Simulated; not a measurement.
# How the atoms sit in CuBiSeO

CuBiSeO (space group P4/nmm, No. 129), with a = 3.912 Å and c = 8.892 Å. Cell and atoms were relaxed with PBE with D3(BJ) dispersion.

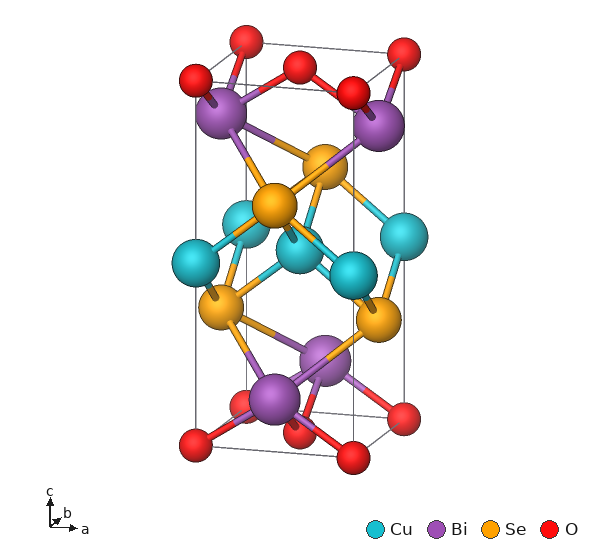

The picture shows more atoms than one cell owns: a corner is shared by eight cells, an edge by four and a face by two. That gives:

```
element        place  drawn  share of each  atoms
     Cu   on an edge      4            1/4      1
     Cu       inside      1              1      1
     Bi    on a face      4            1/2      2
     Se    on a face      4            1/2      2
      O  at a corner      8            1/8      1
      O    on a face      2            1/2      1
```

So the cell holds 2 Cu, 2 Bi, 2 Se and 2 O, which is two formula units of CuBiSeO.

Its volume is 136.05 Å³ and the atoms in it weigh 734.99 u, so the density is 734.99 × 1.6605 / 136.05 = 8.97 g/cm³.

The run (cell relaxation, PBE+D3(BJ), CuBiSeO, 8 atoms, k-mesh 8×8×4, cutoff 420 eV) took 40 s on 8 threads of Arm Neoverse V1, shared host.
